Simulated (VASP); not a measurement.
# How the atoms sit in LiZn

LiZn in the cubic space group Fd3̄m, with a = 5.953 Å. The picture shows the structure after relaxing cell and atoms with LDA in VASP.

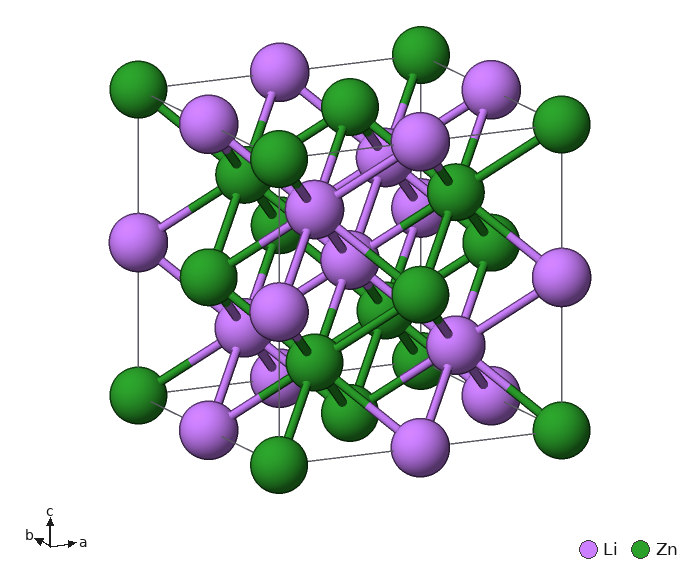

The frame is the conventional cell.

Around each Li lie four Li and four Zn, at the corners of a regular cube, 2.58 Å away. Around each Zn lie four Li and four Zn, at the corners of a regular cube, 2.58 Å away.

With 8 formula units in a cell of 210.9 Å³ the density is 4.55 g/cm³. The relaxed cell's volume is 12.9 % smaller than the measured one.

Run time: 48 s on 2 MPI ranks of AMD EPYC 7R43 (Zen 3), shared host (VASP, cell relaxation, LDA, LiZn, 4 atoms, k-mesh 6×6×6, cutoff 700 eV).
